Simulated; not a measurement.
# Direct or indirect: CaH2O2 sheet (P-3m1)

```
CELL_PARAMETERS angstrom
3.63062 -0.00665 0.00000
1.82160 3.14058 0.00000
0.00000 0.00000 19.20000
ATOMIC_POSITIONS crystal
Ca 0.29634 0.36182 0.50000
O 0.96302 0.02851 0.55902
O 0.62965 0.69513 0.44098
H 0.96302 0.02849 0.60937
H 0.62967 0.69513 0.39063
```

Method: PBE, independent particles, without spin-orbit coupling, line width 0.15 eV (Gaussian). The band structure gives a fundamental gap of 3.72 eV. The spectrum of vertical transitions near the edge:

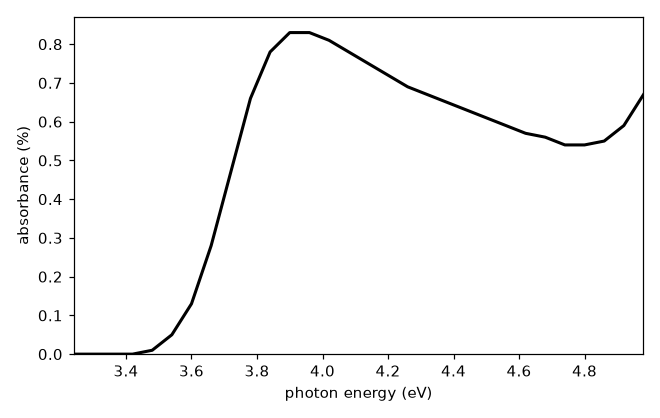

Problem. Is the gap direct or indirect, and about where do vertical transitions set in?

Solution. Direct: the band path has its least direct gap at the fundamental one, 3.72 eV, and the curves rise from there. Lines are broadened by 0.15 eV, which spreads the edge.

Cells made by substitution are models, which may or may not match a known phase.

Measured cost of the runs behind these results (PBE, CaH2O2, 5 atoms, cutoff 420 eV), all on 4 threads of Intel Xeon 6975P-C (Granite Rapids), shared host:

| run | k-mesh | dense mesh | wall time |
| --- | --- | --- | --- |
| cell relaxation | 9×9×1 | – | 19 s |
| SCF and bands | 8×8×1 | – | 2.1 s |
| SCF and optical response | 8×8×1 | 12×12×1 | 15 s |

[Logs are printed without paths, hosts, clocks, repeated set-up lines and the standing remarks that a program may print on its own settings, such as how far it seeks lower states.]
